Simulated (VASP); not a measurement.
## Sr2NiWO6: energy above the lowest point against volume scale, fitted and tested on a withheld row

System: Sr2NiWO6, 2 Sr, 1 Ni, 1 W and 6 O in the cell, space group I4/m. From the study “A VASP study of Sr2NiWO6 (r2SCAN): structure first, properties next”.

Method: r2SCAN, spin-polarised from a ferromagnetic start; plane waves and PAW (Sr_sv, Ni, W, O) (VASP 6.6.1). Settings shared by all rows: PAW release PBE 64, 6×6×6 k-mesh, ENCUT 520 eV, ISMEAR 0, SIGMA 0.05 eV, starting moments -0.002 -0.002 1.685 0.064 0.046 0.046 0.046 0.046 0.045 0.045 μB. The run is spin-polarised, with a total moment of 2.00 μB a cell. Spin-orbit coupling is left out, and with elements this heavy it would split and shift bands near the edges, and it can change the kind of a small gap. Only the typed magnetic starts were tried, so the magnetic ground state may differ and with it the other results. Only ferromagnetic starts were used, while the crystal orders antiferromagnetically, so what depends on the order belongs to another state. No search among competing phases was made, and a listed structure need not be the one stable at ambient conditions. All values are for a static lattice at zero temperature.

The table, with one value held back:

```tsv
volume scale	energy above the lowest point (meV/atom)
0.94	30.82
0.96	13.37
0.98	3.35
1	0.00
1.02	2.61
1.04	?
1.06	23.29
```

**Question.** Fit the rows given and predict the energy above the lowest point at volume scale = 1.04.

**Law.** Energy against volume follows the Birch–Murnaghan form, which is a polynomial in the Eulerian strain: third order, a cubic in t = (V/1)^(−2/3) − 1. In symbols, E = c0 + c1 t + c2 t² + c3 t³, with energy above the lowest point in meV/atom.

**Fit.** Least squares on 6 rows gives c0 = -5.3447e-5, c1 = 19.7064, c2 = 16727 and c3 = 4363.72.

```tsv
volume scale	t	computed	fit	computed − fit
0.94	0.042113	30.82	30.821	-0.001
0.96	0.027588	13.37	13.366	0.004
0.98	0.01356	3.35	3.353	-0.003
1	0	0.00	0.000	0.000
1.02	-0.013115	2.61	2.609	0.001
1.06	-0.038101	23.29	23.290	0.000
```

The slope vanishes at t = -5.89e-4, so the minimum lies at V = 1 × (1 + t)^(−3/2) = 1.001.

Shape and fractional positions are held, so this modulus can lie above that of a cell free to relax.

**Prediction.** At volume scale = 1.04, t = -0.025808, so the law predicts 10.558 meV/atom. The computed value is 10.56 meV/atom, within one unit of its last digit of the prediction. The row lies between fitted rows, so this is an interpolation. The miss is of the size of the rounding of the printed values.

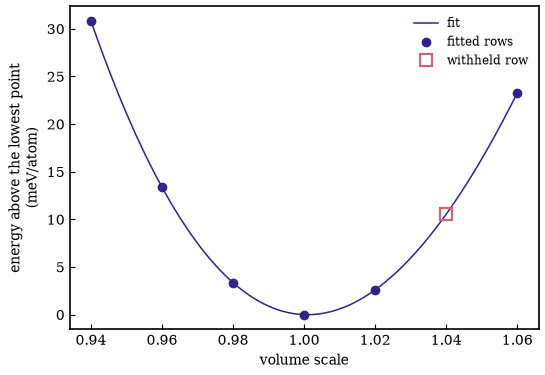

The rows, the fitted law and the withheld row.

Wall times in the study that this comes from, which may hold more runs than are used here (VASP, SCF, r2SCAN, spin-polarised, Sr2NiWO6, 10 atoms, k-mesh 6×6×6, cutoff 520 eV): 7 runs, 5 to 6.2 min each, on 8 MPI ranks of Intel Xeon Platinum 8259CL at 2.50GHz (Skylake/Cascade Lake), shared host.

[Lines on the potential files, build, host, timing and source positions are cut from VASP's logs without a mark.]

[Logs are printed without paths, hosts, clocks, repeated set-up lines and the standing remarks that a program may print on its own settings, such as how far it seeks lower states.]

[Hosts, paths, dates, database ids (printed as entryN), source tags and the programs' standing remarks are cut or masked in the printed files.]

[A measured line is paired with the nearest computed mode of its activity, which favours agreement.]

[In band tables of VASP the shares of atoms and orbitals are scaled to a sum of 1 inside the atoms' spheres.]
